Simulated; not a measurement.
Molecular dynamics, with input and output: C₃H₄O₂ (part 1 of 2)

C₃H₄O₂, SMILES C1=COCO1, computed with RKS revPBE-d3bjatm/6-31G*.

The geometry comes from this level: PBE0-D4/def2-TZVP. Figures and captions count atoms from 1; the log counts them from 0 in places.

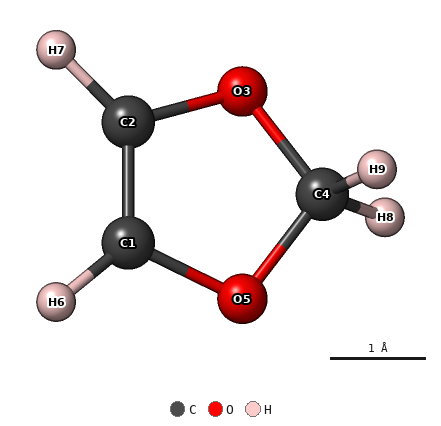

The input geometry (ball-and-stick view, seen at a tilt; atoms are numbered from 1 in the order of the input). Bond lengths as drawn: C–C 1.32 Å, C–H 1.08 to 1.10 Å and C–O 1.38 to 1.41 Å.

Input
```yaml
crystal:
  periodic: [false, false, false]
  atoms:
    - {symbol: C, position_ang: [0.196454, 1.125148, -0.040683]}
    - {symbol: C, position_ang: [0.734418, 0.232822, -0.857582]}
    - {symbol: O, position_ang: [0.135897, -0.994356, -0.680254]}
    - {symbol: C, position_ang: [-0.567147, -0.847477, 0.538226]}
    - {symbol: O, position_ang: [-0.787535, 0.537479, 0.722241]}
    - {symbol: H, position_ang: [0.359284, 2.182111, 0.079221]}
    - {symbol: H, position_ang: [1.482617, 0.319011, -1.626235]}
    - {symbol: H, position_ang: [-1.521132, -1.372119, 0.483161]}
    - {symbol: H, position_ang: [0.055644, -1.229019, 1.364906]}
basis:
  gaussian: {orbitals: "6-31G*"}
hamiltonian: {xc: {name: revPBE}, dispersion: d3bjatm}
md: {timestep: 0.5 fs, n_steps: 20, ensemble: nvt_langevin, temperature: 500, initial_velocities: maxwell_boltzmann, friction: 0.01, seed: 715}
```

Command:
```bash
dft run in.yaml --threads 2 --pin off --events-out ev --progress --plain --max-ram 4352MiB
```

The program's output
```
Functional definition: revPBE
  name "revPBE"
  cite "Zhang & Yang, Phys. Rev. Lett. 80, 890 (1998) doi:10.1103/PhysRevLett.80.890"
  cite "Perdew, Burke & Ernzerhof, Phys. Rev. Lett. 77, 3865 (1996) doi:10.1103/PhysRevLett.77.3865"
  parameter kappa = 1.245
  parameter beta = 0.06672455060314922
  exchange = pbe_x(kappa = kappa, mu = beta*pi^2/3)
  correlation = pbe_c(beta = beta)
939 factors; their error is unknown
mean field evaluation 1: about -7262.0040 eV, gradient 4.5e1 eV
mean field evaluation 2: about -7259.3352 eV, gradient 6.0e1 eV
mean field evaluation 4: about -7266.3484 eV, gradient 3.7e0 eV
mean field evaluation 8: about -7266.3816 eV, gradient 4.4e-2 eV
mean field evaluation 16: about -7266.3095 eV, gradient 7.6e-5 eV
mean field -7266.30951646 eV, -267.0319494483 hartree, gradient 7.6e-5 eV, S^2 0.000000; 0 other end points of the search recorded, 0 dependent functions left out
the calculation of the forces begins
reference -7266.30953935 eV, -267.0319502898 hartree; 19, 19 occupied and 64, 64 virtual orbitals, 939 factors
md step     0: t =     0.00 fs  T =   444.4 K  F+E_penalty+E_count = -7266.72814596 eV  E_kin = 0.517040 eV  (27 SCF iters)
these checks for a lower state are left out or cut short: starts, cluster_reference, orbital_swaps, neighbouring_geometries, increment
939 factors; their error is unknown
mean field -7266.29282179 eV, -267.0313359305 hartree, gradient 1.7e-5 eV, S^2 0.000000; 0 other end points of the search recorded, 0 dependent functions left out
[... from here on the field's lines of each further geometry are left out, up to the last ...]
md step     1: t =     0.50 fs  T =   415.7 K  F+E_penalty+E_count = -7266.71181950 eV  E_kin = 0.483657 eV  (32 SCF iters)
md step     2: t =     1.00 fs  T =   393.8 K  F+E_penalty+E_count = -7266.67865969 eV  E_kin = 0.458172 eV  (32 SCF iters)
md step     3: t =     1.50 fs  T =   369.0 K  F+E_penalty+E_count = -7266.64023927 eV  E_kin = 0.429307 eV  (32 SCF iters)
md step     4: t =     2.00 fs  T =   344.9 K  F+E_penalty+E_count = -7266.61320193 eV  E_kin = 0.401190 eV  (32 SCF iters)
md step     5: t =     2.50 fs  T =   349.6 K  F+E_penalty+E_count = -7266.60691565 eV  E_kin = 0.406752 eV  (32 SCF iters)
md step     6: t =     3.00 fs  T =   379.0 K  F+E_penalty+E_count = -7266.61464917 eV  E_kin = 0.440931 eV  (32 SCF iters)
md step     7: t =     3.50 fs  T =   397.7 K  F+E_penalty+E_count = -7266.62765994 eV  E_kin = 0.462629 eV  (32 SCF iters)
md step     8: t =     4.00 fs  T =   412.9 K  F+E_penalty+E_count = -7266.63594769 eV  E_kin = 0.480391 eV  (32 SCF iters)
md step     9: t =     4.50 fs  T =   402.6 K  F+E_penalty+E_count = -7266.62707629 eV  E_kin = 0.468388 eV  (32 SCF iters)
md step    10: t =     5.00 fs  T =   350.1 K  F+E_penalty+E_count = -7266.60149649 eV  E_kin = 0.407312 eV  (32 SCF iters)
md step    11: t =     5.50 fs  T =   316.1 K  F+E_penalty+E_count = -7266.57000082 eV  E_kin = 0.367700 eV  (33 SCF iters)
md step    12: t =     6.00 fs  T =   327.1 K  F+E_penalty+E_count = -7266.54091132 eV  E_kin = 0.380578 eV  (33 SCF iters)
md step    13: t =     6.50 fs  T =   304.9 K  F+E_penalty+E_count = -7266.51933776 eV  E_kin = 0.354757 eV  (33 SCF iters)
md step    14: t =     7.00 fs  T =   297.4 K  F+E_penalty+E_count = -7266.50790456 eV  E_kin = 0.345974 eV  (33 SCF iters)
md step    15: t =     7.50 fs  T =   288.7 K  F+E_penalty+E_count = -7266.50800266 eV  E_kin = 0.335890 eV  (32 SCF iters)
md step    16: t =     8.00 fs  T =   292.1 K  F+E_penalty+E_count = -7266.51685293 eV  E_kin = 0.339836 eV  (50 SCF iters)
md step    17: t =     8.50 fs  T =   308.8 K  F+E_penalty+E_count = -7266.53026600 eV  E_kin = 0.359253 eV  (32 SCF iters)
md step    18: t =     9.00 fs  T =   295.1 K  F+E_penalty+E_count = -7266.54038852 eV  E_kin = 0.343349 eV  (32 SCF iters)
md step    19: t =     9.50 fs  T =   304.5 K  F+E_penalty+E_count = -7266.53694472 eV  E_kin = 0.354217 eV  (32 SCF iters)
the calculation of the forces begins
reference -7266.10158921 eV, -267.0243082631 hartree; 19, 19 occupied and 64, 64 virtual orbitals, 939 factors
939 factors; their error is unknown
mean field evaluation 192: about -7259.5620 eV, gradient 5.8e1 eV
mean field -7266.10156622 eV, -267.0243074181 hartree, gradient 2.6e-5 eV, S^2 0.000000; 1 other end points of the search recorded, 0 dependent functions left out
the calculation of the forces begins
reference -7266.10158921 eV, -267.0243082631 hartree; 19, 19 occupied and 64, 64 virtual orbitals, 939 factors
md step    20: t =    10.00 fs  T =   294.0 K  F+E_penalty+E_count = -7266.51588142 eV  E_kin = 0.341992 eV  (50 SCF iters)
```

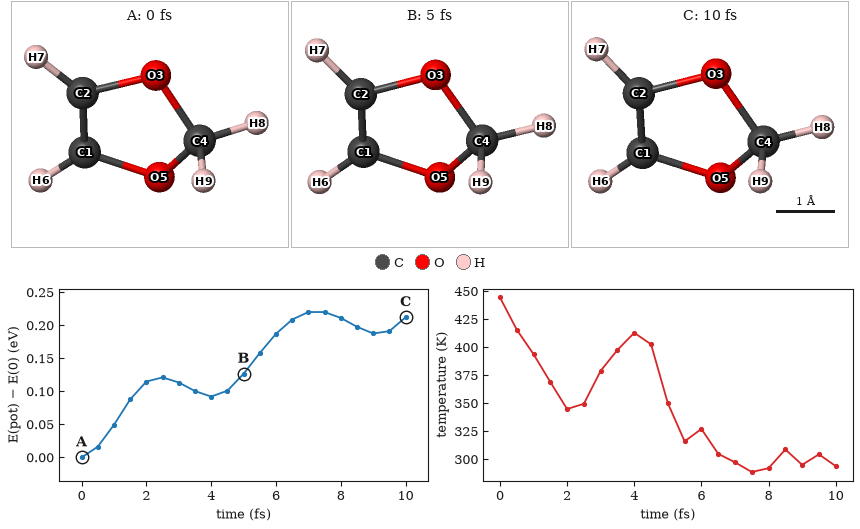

Frames of the molecular dynamics (ball-and-stick, seen at a tilt) above the curves, on which the letters mark them. The trajectory kept here has 21 frames over 10 fs. The temperature starts at 444 K, ranges from 289 to 444 K and averages 307 K over the second half. The potential energy ends 0.212 eV above its first value. After an unweighted best fit of the last frame on the first, the root-mean-square displacement is 0.08 Å, and H8 has moved furthest (0.12 Å).

```
Total energy: -7266.51590442 eV, -267.0395340659 hartree
Atom 0 at     0.247528     1.144146    -0.030599 Å, force    -0.462751    -2.159616    -0.174756 eV/Å
Atom 1 at     0.768015     0.241008    -0.908821 Å, force    -1.920894    -0.387988     1.104362 eV/Å
Atom 2 at     0.051952    -0.990090    -0.753961 Å, force    -0.074880    -0.151128     0.346864 eV/Å
Atom 3 at    -0.605792    -0.898914     0.573060 Å, force     2.556128     2.257730    -1.444927 eV/Å
Atom 4 at    -0.771240     0.547842     0.782587 Å, force     0.303080    -0.226967    -0.324496 eV/Å
Atom 5 at     0.420618     2.176764     0.126393 Å, force     0.136553     1.047768     0.218558 eV/Å
Atom 6 at     1.325828     0.322713    -1.834429 Å, force     0.288403     0.058623     0.084707 eV/Å
Atom 7 at    -1.498160    -1.484815     0.633116 Å, force    -1.171853    -0.136280    -0.331978 eV/Å
Atom 8 at     0.127953    -1.240431     1.306149 Å, force     0.346215    -0.302141     0.521666 eV/Å
Dipole moment:     0.105058     0.038780     0.025511 e Å
```

Trajectory as extended XYZ (Å, eV, eV/Å), 21 frames, from step=0 to step=20
```
9
Properties=species:S:1:pos:R:3:forces:R:3 step=0 time_fs=0.0 energy=-7266.72815 temperature=444.4
C     0.1965    1.1251   -0.0407    0.0932   0.8774   0.2358
C     0.7344    0.2328   -0.8576    0.6610  -0.0645  -0.6271
O     0.1359   -0.9944   -0.6803    0.1025  -1.0863  -0.7173
C    -0.5671   -0.8475    0.5382   -0.0972  -0.2223   0.1783
O    -0.7875    0.5375    0.7222   -0.8861   0.5534   0.7835
H     0.3593    2.1821    0.0792    0.0042   0.3899   0.0840
H     1.4826    0.3190   -1.6262    0.2582  -0.0317  -0.3025
H    -1.5211   -1.3721    0.4832   -0.3527  -0.2120  -0.0008
H     0.0556   -1.2290    1.3649    0.2169  -0.2037   0.3660
9
Properties=species:S:1:pos:R:3:forces:R:3 step=1 time_fs=0.5 energy=-7266.71182 temperature=415.7
C     0.2010    1.1245   -0.0420   -0.1257   0.8105   0.4425
C     0.7368    0.2348   -0.8578    0.0608  -0.3338  -0.1186
O     0.1326   -0.9918   -0.6830    0.0278  -1.1270  -0.6819
C    -0.5697   -0.8507    0.5386   -0.0635  -0.1514   0.1764
O    -0.7856    0.5373    0.7249   -0.8324   0.5296   0.6899
H     0.3571    2.1782    0.0792    0.0436   0.5421   0.0948
H     1.4563    0.3151   -1.6245    0.8687   0.0547  -0.9167
H    -1.5266   -1.3842    0.4984   -0.1727  -0.0837  -0.0491
H     0.0641   -1.2234    1.3610    0.1934  -0.2411   0.3626
9
Properties=species:S:1:pos:R:3:forces:R:3 step=2 time_fs=1.0 energy=-7266.67866 temperature=393.8
C     0.2054    1.1241   -0.0431   -0.3157   0.7744   0.6304
C     0.7395    0.2368   -0.8585   -0.5181  -0.5800   0.4085
O     0.1293   -0.9896   -0.6860   -0.0382  -1.1523  -0.6443
C    -0.5722   -0.8541    0.5390   -0.0261  -0.0842   0.1752
O    -0.7835    0.5372    0.7276   -0.7750   0.4938   0.6016
H     0.3552    2.1758    0.0798    0.0738   0.6399   0.0985
H     1.4319    0.3128   -1.6255    1.4298   0.1305  -1.5206
H    -1.5324   -1.3959    0.5128    0.0141   0.0472  -0.0962
H     0.0729   -1.2189    1.3574    0.1556  -0.2693   0.3470
9
Properties=species:S:1:pos:R:3:forces:R:3 step=3 time_fs=1.5 energy=-7266.64024 temperature=369.0
C     0.2095    1.1241   -0.0441   -0.4703   0.7676   0.7905
C     0.7422    0.2387   -0.8595   -1.0001  -0.7882   0.8714
O     0.1259   -0.9877   -0.6890   -0.0939  -1.1594  -0.6003
C    -0.5746   -0.8573    0.5401   -0.0097  -0.0333   0.1566
O    -0.7815    0.5373    0.7304   -0.7179   0.4591   0.5221
H     0.3537    2.1755    0.0814    0.0933   0.6702   0.0936
H     1.4103    0.3115   -1.6303    1.8622   0.1901  -2.0245
H    -1.5389   -1.4078    0.5273    0.2140   0.1886  -0.1441
H     0.0809   -1.2152    1.3539    0.1224  -0.2947   0.3348
9
Properties=species:S:1:pos:R:3:forces:R:3 step=4 time_fs=2.0 energy=-7266.61320 temperature=344.9
C     0.2131    1.1244   -0.0451   -0.5906   0.8429   0.9440
C     0.7447    0.2405   -0.8606   -1.2635  -0.9640   1.1082
O     0.1222   -0.9861   -0.6923   -0.1427  -1.1461  -0.5436
C    -0.5771   -0.8604    0.5413    0.0091  -0.0209   0.1464
O    -0.7797    0.5373    0.7334   -0.6619   0.4202   0.4488
H     0.3538    2.1776    0.0842    0.0956   0.5984   0.0767
H     1.3931    0.3104   -1.6399    2.0654   0.2279  -2.2924
H    -1.5456   -1.4205    0.5401    0.4221   0.3430  -0.1849
H     0.0891   -1.2131    1.3512    0.0665  -0.3014   0.2970
9
Properties=species:S:1:pos:R:3:forces:R:3 step=5 time_fs=2.5 energy=-7266.60692 temperature=349.6
C     0.2166    1.1243   -0.0462   -0.7042   1.0542   1.1344
C     0.7467    0.2423   -0.8614   -1.2323  -1.1480   0.9873
O     0.1188   -0.9851   -0.6960   -0.1920  -1.1137  -0.4720
C    -0.5797   -0.8637    0.5425    0.0726  -0.0042   0.1516
O    -0.7780    0.5376    0.7366   -0.5995   0.3609   0.3744
H     0.3565    2.1817    0.0886    0.0815   0.4215   0.0447
H     1.3809    0.3092   -1.6548    1.9919   0.2404  -2.2327
H    -1.5517   -1.4326    0.5512    0.5977   0.4796  -0.2200
H     0.0975   -1.2128    1.3491   -0.0157  -0.2908   0.2324
9
Properties=species:S:1:pos:R:3:forces:R:3 step=6 time_fs=3.0 energy=-7266.61465 temperature=379.0
C     0.2200    1.1236   -0.0470   -0.7981   1.3955   1.3400
C     0.7484    0.2438   -0.8621   -0.9797  -1.3076   0.5824
O     0.1154   -0.9842   -0.6997   -0.2450  -1.0950  -0.3939
C    -0.5822   -0.8674    0.5441    0.1777   0.0337   0.1623
O    -0.7763    0.5381    0.7401   -0.5417   0.2790   0.3066
H     0.3603    2.1881    0.0938    0.0529   0.1355  -0.0042
H     1.3728    0.3083   -1.6744    1.7078   0.2323  -1.8939
H    -1.5558   -1.4451    0.5619    0.7282   0.5984  -0.2560
H     0.1057   -1.2134    1.3480   -0.1021  -0.2718   0.1568
```

Run time: the run behind this (9 atoms in its input) took 30 s of wall time on 2 threads of Arm Neoverse V1. The host was shared with other jobs. The program was a development build.
